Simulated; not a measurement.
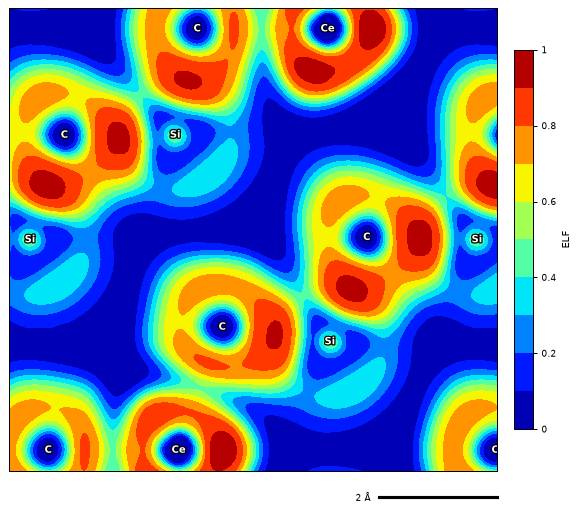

Figure. CeSi15C16 (cell with a defect). Electron localisation function on the (11̄0) plane of the calculation cell.

The SCF solution may not be the lowest one; Hubbard U of 5 eV on Ce f only; the program warned that a starting moment wasn't kept; spin-polarised, but the moments vanished.

These are results of DFT PBE+U, scalar-relativistic, plane waves, PAW, not measurements.

Describe what can be read from this map.

Answer.
- The section cuts through Ce, Si and C sites.
- Si–C (1.84 Å): the ELF peaks at about 0.90 between the atoms: a shared electron pair.
- Ce–C (2.22 Å): the ELF peaks at about 0.80 in the valence shell of C, 0.7 Å from its nucleus, and drops to about 0.50 between the two atoms.
- The features right at Ce lie inside the PAW spheres, where the map follows smoothed inner orbitals and isn't to be read closely.

Run time: the PBE+U relaxation behind this (32 atoms in its input) took 6.7 s of wall time on 8 threads of Arm Neoverse V1, with a peak memory of 1.1 GiB. The host was shared, and the program was a development build.
